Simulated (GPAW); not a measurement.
# Pd L₃-edge XANES of BePd (Pm-3m)

What does one-electron theory with a core hole give for the Pd L₃ edge of BePd (Pm-3m)?

Calculated with GPAW 26.7.0; X-ray absorption from dipole matrix elements to empty bands, plane-wave PAW LDA.

### 1. Starting point

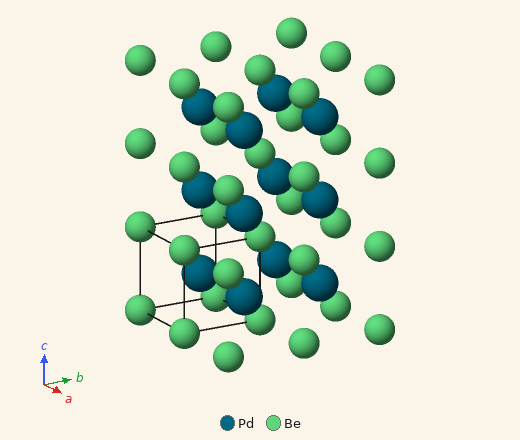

Start, viewed from a free direction; palladium blue, beryllium green. 2×2×3 cells are drawn. Some periodic images of atoms are drawn too.

As a file:

```xyz
2
Lattice="2.8130 0.0000 0.0000 0.0000 2.8130 0.0000 0.0000 0.0000 2.8130" Properties=species:S:1:pos:R:3 pbc="T T T"
Pd    1.4065    1.4065    1.4065
Be    0.0000    0.0000    0.0000
```

### 2. The field without a hole

The ground state comes first: it tells whether the system has a gap, which decides how the excited electron is treated.

scf.py

```python
import numpy as np
from ase import Atoms
from ase.parallel import parprint, paropen
from gpaw import GPAW, PW, FermiDirac, Mixer, MixerDif, setup_paths
from gpaw.test import gen
setup_paths.insert(0, '.')
gen('Pd', name='nch2p', xcname='LDA', corehole=(2, 1, 0), write_xml=True)
from gpaw.mpi import world
world.barrier()

atoms = Atoms('PdBe',
    cell=[[2.813, 0, 0],
     [0, 2.813, 0],
     [0, 0, 2.813]],
    scaled_positions=[[0.5, 0.5, 0.5],
     [0, 0, 0]],
    pbc=True)
atoms.calc = calc = GPAW(legacy_gpaw=True, mode=PW(430, force_complex_dtype=True), xc='LDA', setups={0: 'nch2p'},
    kpts={'size': (9, 9, 9), 'gamma': True}, occupations=FermiDirac(0.05),
    charge=0, mixer=Mixer(0.1, 5, 50), maxiter=150,
    convergence={'density': 0.0001, 'eigenstates': 1e-6}, txt='scf.txt')
energy = atoms.get_potential_energy() + calc.get_reference_energy()
ef = calc.get_fermi_level()
out = dict(energy=energy, fermi=ef, forces=atoms.get_forces().tolist())
parprint(f'all-electron energy {energy:.4f} eV, Fermi level {ef:.4f} eV')
ev = np.array([[calc.get_eigenvalues(k, s) for k in range(len(calc.get_ibz_k_points()))] for s in range(calc.get_number_of_spins())])
out['homo'], out['lumo'], out['counts'] = ev[ev < ef].max(), ev[ev > ef].min(), sorted(set((ev < ef).sum((0, 2)).tolist()))
out['filled'] = (ev[:, 0] < ef).sum(1).tolist()
import json
with paropen('out.json', 'w') as f:
    json.dump(out, f)
```

Run with:

```
> OMP_NUM_THREADS=1 mpirun -n 4 gpaw python scf.py
```

Numbers of over 12 decimals in the logs are rounded to 6 here.

Log:

```text
Input parameters:
  convergence: {density: 0.0001,
                eigenstates: 1e-06}
  kpts: {gamma: True,
         size: (9, 9, 9)}
  maxiter: 150
  mixer: {backend: pulay,
          beta: 0.1,
          method: separate,
          nmaxold: 5,
          weight: 50}
  mode: {ecut: 430.0,
         force_complex_dtype: True,
         name: pw}
  occupations: {fixmagmom: False,
                name: fermi-dirac,
                width: 0.05}
  setups: {0: nch2p}

Initialize ...

[... PAW data sets ...]

Reference energy: -137491.266544  # eV

Spin-paired calculation

[... convergence settings ...]
Symmetries present (total): 48
  [... symmetry matrices ...]

729 k-points: 9 x 9 x 9 Monkhorst-Pack grid
35 k-points in the irreducible part of the Brillouin zone
       k-points in crystal coordinates                weights
   0:     0.00000000    0.00000000    0.00000000          1/729
   1:     0.11111111    0.00000000    0.00000000          6/729
   2:     0.11111111    0.11111111    0.00000000         12/729
   3:     0.11111111    0.11111111    0.11111111          8/729
   4:     0.22222222    0.00000000    0.00000000          6/729
   5:     0.22222222    0.11111111    0.00000000         24/729
   6:     0.22222222    0.11111111    0.11111111         24/729
   7:     0.22222222    0.22222222    0.00000000         12/729
   8:     0.22222222    0.22222222    0.11111111         24/729
   9:     0.22222222    0.22222222    0.22222222          8/729
          ...
  34:     0.44444444    0.44444444    0.44444444          8/729

Wave functions: Plane wave expansion
  Cutoff energy: 430.000 eV
  Number of coefficients (min, max): 445, 461
  Pulay-stress correction: 0.000000 eV/Ang^3 (de/decut=0.000000)
  Using FFTW library
  Wavefunction extrapolation:
    Improved wavefunction reuse through dual PAW basis

Occupation numbers: Fermi-Dirac:
  width: 0.0500  # eV

Eigensolver
   Davidson(niter=2)

Densities:
  Coarse grid: 14*14*14 grid
  Fine grid: 28*28*28 grid
  Total Charge: 0.000000

Density mixing:
  Method: separate
  Backend: pulay
  Linear mixing parameter: 0.1
  old densities: 5
  Width of damping distribution: 1.1
  Damping of long wavelength oscillations: 50

[... Hamiltonian set-up ...]
Number of atoms: 2
Number of atomic orbitals: 16
Number of bands in calculation: 15
Number of valence electrons: 18
Bands to converge: occupied

... initialized

Initializing position-dependent things.

Density initialized from atomic densities
Creating initial wave functions:
  15 bands from LCAO basis set

Positions:
   0 Pd     1.406500    1.406500    1.406500    ( 0.0000,  0.0000,  0.0000)
   1 Be     0.000000    0.000000    0.000000    ( 0.0000,  0.0000,  0.0000)

Unit cell:
           periodic     x           y           z      points  spacing
  1. axis:    yes    2.813000    0.000000    0.000000    14     0.2009
  2. axis:    yes    0.000000    2.813000    0.000000    14     0.2009
  3. axis:    yes    0.000000    0.000000    2.813000    14     0.2009

  Lengths:   2.813000   2.813000   2.813000
  Angles:   90.000000  90.000000  90.000000

Effective grid spacing dv^(1/3) = 0.2009

iter:   1   -14.135455
iter:   2   -11.998196   -1.38  -0.98
iter:   3   -10.705203   -0.72  -1.16
iter:   4   -10.680939   -3.17  -1.86
iter:   5   -10.651761   -2.47  -1.85
iter:   6   -10.623798   -2.78  -2.18
iter:   7   -10.624969   -4.28  -2.93
iter:   8   -10.623465c  -4.04  -2.74
iter:   9   -10.623459c  -4.66  -3.29
iter:  10   -10.623458c  -6.05c -3.38
iter:  11   -10.623450c  -4.92  -3.40
iter:  12   -10.623444c  -5.61  -3.66
iter:  13   -10.623441c  -7.26c -3.76
iter:  14   -10.623446c  -5.78  -3.91
iter:  15   -10.623438c  -6.69c -3.80
iter:  16   -10.623437c  -6.58c -3.99
iter:  17   -10.623437c  -8.05c -4.97c

Converged after 17 iterations.

Dipole moment: (0.000000, 0.000000, 0.000000) |e|*Ang

Energy contributions relative to reference atoms: (reference = -137491.266544)

Kinetic:         -1.627429
Potential:       -2.151526
External:        +0.000000
XC:              -6.693870
Entropy (-ST):   -0.007161
Local:           -0.147032
SIC:             +0.000000
--------------------------
Free energy:    -10.627018
Extrapolated:   -10.623437

Showing only first 2 kpts
 Kpt  Band  Eigenvalues  Occupancy
  0     7      7.28925    2.00000
  0     8      7.28925    2.00000
  0     9     14.89945    0.00000
  0    10     14.89945    0.00000

  1     7      7.06007    2.00000
  1     8      7.30589    2.00000
  1     9     14.05843    0.00000
  1    10     15.34755    0.00000

Fermi level: 9.68117

No gap
No difference between direct/indirect transitions

Forces in eV/Ang:
  0 Pd   -0.00000    0.00000    0.00000
  1 Be   -0.00000    0.00000    0.00000
Scalar-relativistic atomic LDA calculation for Pd (Palladium, Z=46)
Core hole in 2p state (2p occupation: 6.0)
600 radial gridpoints.
|------------------------------------------------|
|------------------------------------------------|
[... the atom generator's iteration count ...]

Energy contributions:
-------------------------
Kinetic:    +5219.350603
XC:          -139.064266
Potential: -10118.547820
-------------------------
Total:      -5038.261483

state      eigenvalue         ekin         rmax
-----------------------------------------------
1s^2.0 :  -885.714847  1123.525566        0.021
2s^2.0 :  -129.403722   230.760054        0.117
2p^6.0 :  -116.220102   221.001669        0.093
3s^2.0 :   -23.311760    63.446738        0.342
3p^6.0 :   -18.958065    58.968997        0.335
3d^10.0:   -11.979024    53.022437        0.282
4s^2.0 :    -3.135499    15.783336        0.850
4p^6.0 :    -1.887839    12.966057        0.909
4d^10.0:    -0.158303     6.447451        1.100
5p^0.0 :    -0.013094     0.359513        4.109
5s^0.0 :    -0.132445     1.206553        2.657
-----------------------------------------------
(units: Bohr and Hartree)

Generating PAW setup
Kinetic energy of the core from tauc = 5197.126256092287
Cutoffs:
rc(s)=2.320
rc(p)=2.570
rc(d)=2.320
rc(vbar)=2.300
rc(comp)=2.250
rc(nct)=2.570

Kinetic energy of the core states: 5077.079754
Charge: 0.0
Core electrons: 30.0
Valence electrons: 16.0
Pseudo-core charge: 0.075350
Shape function alpha=1.975
Pseudo-electron charge 5.689187
state    eigenvalue         norm
--------------------------------
5s(0) :    -0.132445     1.011511
*s    :     0.867555
4p(6) :    -1.887839     0.106328
5p(0) :    -0.013094     0.999271
4d(10):    -0.158303     0.497587
*d    :     0.841697
--------------------------------

Diagonalizing with gridspacing h=0.050

state   all-electron     PAW
-------------------------------
5s:      -0.132445    -0.132631
4p:      -1.887839    -1.888259
4d:      -0.158303    -0.159049
*f:                    0.072864
-------------------------------
all-electron energy -137501.8900 eV, Fermi level 9.6812 eV
```

The job ended after 5.7 s (4 MPI ranks of Intel Xeon Platinum 8488C (Sapphire Rapids), shared host; peak memory 0.16 GiB).

The mesh shows no gap, so the system is treated as a metal and the core electron is put at the Fermi level (neutral cell).

### 3. Spectrum without a core hole, Pd atom 1

This cheap baseline ignores the attraction of the hole: it shows the absorber's empty states as they are in the ground state. The data set with a hole of occupation 0 only carries the core orbital.

The absorber has 8 Be at 2.44 Å and 6 Pd at 2.81 Å (cube and octahedron, as in bcc, site symmetry m-3m).

xas.py

```python
import numpy as np
from ase import Atoms
from ase.parallel import parprint, paropen
from gpaw import GPAW, PW, FermiDirac, Mixer, MixerDif, setup_paths
from gpaw.test import gen
setup_paths.insert(0, '.')
gen('Pd', name='nch2p', xcname='LDA', corehole=(2, 1, 0), write_xml=True)
from gpaw.mpi import world
world.barrier()

atoms = Atoms('PdBe',
    cell=[[2.813, 0, 0],
     [0, 2.813, 0],
     [0, 0, 2.813]],
    scaled_positions=[[0.5, 0.5, 0.5],
     [0, 0, 0]],
    pbc=True)
atoms.calc = calc = GPAW(legacy_gpaw=True, mode=PW(430, force_complex_dtype=True), xc='LDA', setups={0: 'nch2p'},
    kpts={'size': (12, 12, 12), 'gamma': True}, occupations=FermiDirac(0.1),
    charge=0, mixer=Mixer(0.1, 5, 50), maxiter=150,
    convergence={'density': 0.0001, 'eigenstates': 1e-6}, txt='scf.txt')
energy = atoms.get_potential_energy() + calc.get_reference_energy()
ef = calc.get_fermi_level()
out = dict(energy=energy, fermi=ef, forces=atoms.get_forces().tolist())
parprint(f'all-electron energy {energy:.4f} eV, Fermi level {ef:.4f} eV')
ev = np.array([[calc.get_eigenvalues(k, s) for k in range(len(calc.get_ibz_k_points()))] for s in range(calc.get_number_of_spins())])
out['homo'], out['lumo'], out['counts'] = ev[ev < ef].max(), ev[ev > ef].min(), sorted(set((ev < ef).sum((0, 2)).tolist()))
out['filled'] = (ev[:, 0] < ef).sum(1).tolist()

from ase.units import Ha
from gpaw.xas import dipole_matrix_elements
nb = int(calc.get_number_of_electrons() / 2) + 22
top = nb
nscf = calc.fixed_density(kpts={'size': (9, 9, 9), 'gamma': True},
    convergence={'eigenstates': 1.0}, txt='nscf.txt')
nscf.diagonalize_full_hamiltonian(nbands=nb)
cell = atoms.cell.array
ops = [cell.T @ U.T @ np.linalg.inv(cell.T) for U in nscf.wfs.kd.symmetry.op_scc]
E = np.arange(-25, 34, 0.1)
fwhm = np.interp(E, [4, 25], [2.25, 3.5])
Y, X, zero, highest = 0, 0, 1e9, 1e9
for spin in range(nscf.get_number_of_spins()):
    wfs = nscf.wfs
    mine = wfs.bd.get_slice()  # this rank's bands
    A = dipole_matrix_elements(wfs.setups[0])
    eps = np.zeros((wfs.kd.nibzkpts, nb))
    d = np.zeros((3, A.shape[1], wfs.kd.nibzkpts, nb), complex)
    for kpt in wfs.kpt_u:
        if kpt.s == spin and 0 in kpt.P_ani:
            eps[kpt.k, mine] = kpt.eps_n * Ha
            d[:, :, kpt.k, mine] = (kpt.weight * wfs.nspins / 2) ** 0.5 * np.inner(A, kpt.P_ani[0])
    world.sum(eps)
    world.sum(d)
    T = np.einsum('amkn,bmkn->abkn', d, d.conj()).real
    T = sum(np.einsum('ai,ijkn,bj->abkn', R, T, R) for R in ops) / len(ops)
    empty = eps > ef
    zero, highest = min(zero, eps[empty].min()), min(highest, eps[:, top - 1].min())
    lines = [(eps, T, empty)] if spin == 0 else lines + [(eps, T, empty)]
for eps, T, empty in lines:
    f = np.einsum('aakn->akn', T).reshape(3, -1)
    x = eps.ravel() - zero
    w = np.interp(x, E, fwhm) / 2.35482
    g = np.exp(-0.5 * ((E[:, None] - x) / w) ** 2) / (w * (2 * np.pi) ** 0.5)
    Y = Y + (f * empty.ravel()) @ g.T
    X = X + (f * ~empty.ravel()) @ g.T
out.update(E=E.round(2).tolist(), xas=Y.tolist(), xes=X.tolist(), zero=zero, valid=highest - zero, nk=len(eps), nb=nb)
for i in range(0, len(E), 10):
    parprint(f'{E[i]:7.2f}', *(f'{v:10.3e}' for v in Y[:, i]))
import json
with paropen('out.json', 'w') as f:
    json.dump(out, f)
```

Run with:

```
> OMP_NUM_THREADS=1 mpirun -n 4 gpaw python xas.py
```

Log:

```text
Input parameters:
  convergence: {density: 0.0001,
                eigenstates: 1e-06}
  kpts: {gamma: True,
         size: (12, 12, 12)}
  maxiter: 150
  mixer: {backend: pulay,
          beta: 0.1,
          method: separate,
          nmaxold: 5,
          weight: 50}
  mode: {ecut: 430.0,
         force_complex_dtype: True,
         name: pw}
  occupations: {fixmagmom: False,
                name: fermi-dirac,
[...]
*d    :     0.841697
--------------------------------

Diagonalizing with gridspacing h=0.050

state   all-electron     PAW
-------------------------------
5s:      -0.132445    -0.132631
4p:      -1.887839    -1.888259
4d:      -0.158303    -0.159049
*f:                    0.072864
-------------------------------
all-electron energy -137501.8923 eV, Fermi level 9.5955 eV
[...]
32.00  4.578e-06  4.578e-06  4.578e-06
  33.00  4.394e-06  4.394e-06  4.394e-06
[key lines of the parts left out:]
Converged after 13 iterations.
Dipole moment: (0.000000, 0.000000, 0.000000) |e|*Ang
Free energy:    -10.638630
Fermi level: 9.59554
```

Run time: 8.2 s. Hardware: 4 MPI ranks; peak memory 0.19 GiB; 32 s of CPU time.

The Pd L₃ spectrum, Pd atom 1, no core hole (energy from the lowest empty level; intensity scaled to a mean of 1 over the first 20 eV):

```csv
E (eV),intensity
-2.0,0.09
-0.5,1.04
1.0,1.72
2.5,1.01
4.0,0.72
5.5,1.81
7.0,2.08
8.5,1.33
10.0,0.72
11.5,0.50
13.0,0.55
14.5,0.71
16.0,0.74
17.5,0.63
19.0,0.50
20.5,0.46
22.0,0.71
23.5,0.96
25.0,0.91
26.5,0.86
28.0,0.88
29.5,0.87
31.0,0.83
```

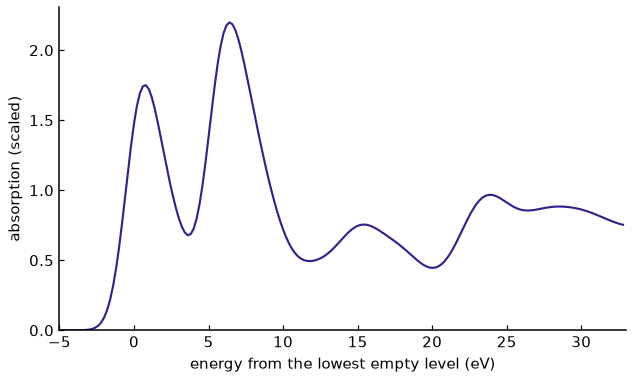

The Pd L₃ edge, Pd atom 1, no core hole: main maxima at 0.8, 6.4 and 23.8 eV.

Main maxima below 30 eV (height): 0.8 eV (1.75), 6.4 eV (2.20), 15.4 eV (0.76) and 23.8 eV (0.97). At an L edge the dipole rule selects empty d (and weakly s) states on the absorber, and the strong line at the onset measures the empty part of its d band.

The same matrix elements for filled bands give the Pd L₃ emission of Pd atom 1 (ground-state approximation; energy from the lowest empty level, largest value 1):

```csv
E (eV),emission
-24.0,0.00
-22.5,0.00
-21.0,0.00
-19.5,0.00
-18.0,0.00
-16.5,0.00
-15.0,0.00
-13.5,0.00
-12.0,0.00
-10.5,0.00
-9.0,0.01
-7.5,0.12
-6.0,0.50
-4.5,0.88
-3.0,0.95
-1.5,0.37
0.0,0.07
1.5,0.01
3.0,0.00
```

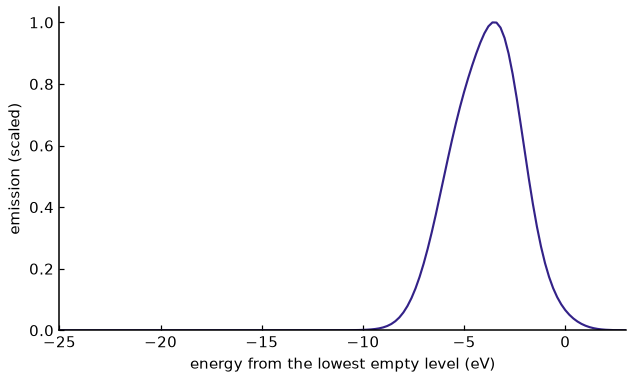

X-ray emission from the filled bands.

Emission maxima: -3.6 eV (1.00).

### 4. Supercell without a hole, the energy reference

The photon energy needs a difference of total energies, so the cell and mesh of the coming hole run are first run without a hole.

Edit scf.py of step 2 so:

```diff
@@ -10,11 +10,25 @@
 
-atoms = Atoms('PdBe',
-    cell=[[2.813, 0, 0],
-     [0, 2.813, 0],
-     [0, 0, 2.813]],
-    scaled_positions=[[0.5, 0.5, 0.5],
-     [0, 0, 0]],
+atoms = Atoms('Pd8Be8',
+    cell=[[5.626, 0, 0],
+     [0, 5.626, 0],
+     [0, 0, 5.626]],
+    scaled_positions=[[0.25, 0.25, 0.25],
+     [0.25, 0.25, 0.75],
+     [0.25, 0.75, 0.25],
+     [0.75, 0.25, 0.25],
+     [0.25, 0.75, 0.75],
+     [0.75, 0.25, 0.75],
+     [0.75, 0.75, 0.25],
+     [0.75, 0.75, 0.75],
+     [0, 0, 0],
+     [0, 0, 0.5],
+     [0, 0.5, 0],
+     [0.5, 0, 0],
+     [0, 0.5, 0.5],
+     [0.5, 0, 0.5],
+     [0.5, 0.5, 0],
+     [0.5, 0.5, 0.5]],
     pbc=True)
 atoms.calc = calc = GPAW(legacy_gpaw=True, mode=PW(430, force_complex_dtype=True), xc='LDA', setups={0: 'nch2p'},
-    kpts={'size': (9, 9, 9), 'gamma': True}, occupations=FermiDirac(0.05),
+    kpts={'size': (5, 5, 5), 'gamma': True}, occupations=FermiDirac(0.1),
     charge=0, mixer=Mixer(0.1, 5, 50), maxiter=150,
```

Run with:

```
> OMP_NUM_THREADS=1 mpirun -n 4 gpaw python scf.py
```

Log:

```text
Input parameters:
  convergence: {density: 0.0001,
                eigenstates: 1e-06}
  kpts: {gamma: True,
         size: (5, 5, 5)}
  maxiter: 150
  mixer: {backend: pulay,
          beta: 0.1,
          method: separate,
          nmaxold: 5,
          weight: 50}
  mode: {ecut: 430.0,
         force_complex_dtype: True,
         name: pw}
  occupations: {fixmagmom: False,
                name: fermi-dirac,
[...]
*s    :     0.867555
4p(6) :    -1.887839     0.106328
5p(0) :    -0.013094     0.999271
4d(10):    -0.158303     0.497587
*d    :     0.841697
--------------------------------

Diagonalizing with gridspacing h=0.050

state   all-electron     PAW
-------------------------------
5s:      -0.132445    -0.132631
4p:      -1.887839    -1.888259
4d:      -0.158303    -0.159049
*f:                    0.072864
-------------------------------
all-electron energy -1100015.2071 eV, Fermi level 9.6088 eV
[key lines of the parts left out:]
Converged after 18 iterations.
Dipole moment: (-0.000000, -0.000000, -0.000000) |e|*Ang
Free energy:    -85.158091
Fermi level: 9.60876
```

It took 45 s on 4 MPI ranks; peak memory 0.29 GiB.

Reference energy: -1100015.207 eV with the cores included.

(Continued in part 2 of 2.)

[Banner, clock and machine lines of the logs are left out without a mark of their own.]

[Logs are printed without paths, hosts, clocks, repeated set-up lines and the standing remarks that a program may print on its own settings, such as how far it seeks lower states.]

[Hosts, paths, dates, database ids (printed as entryN), source tags and the programs' standing remarks are cut or masked in the printed files.]

[Lists of maxima count a maximum above −3 eV only where it reaches 4 % of the highest in the window and stands out from its surroundings by 2 % of it (1.5 % where it reaches 55 %); shoulders and weaker maxima are passed over, and of the rest the first, up to two pre-edge ones and the few strongest are named.]
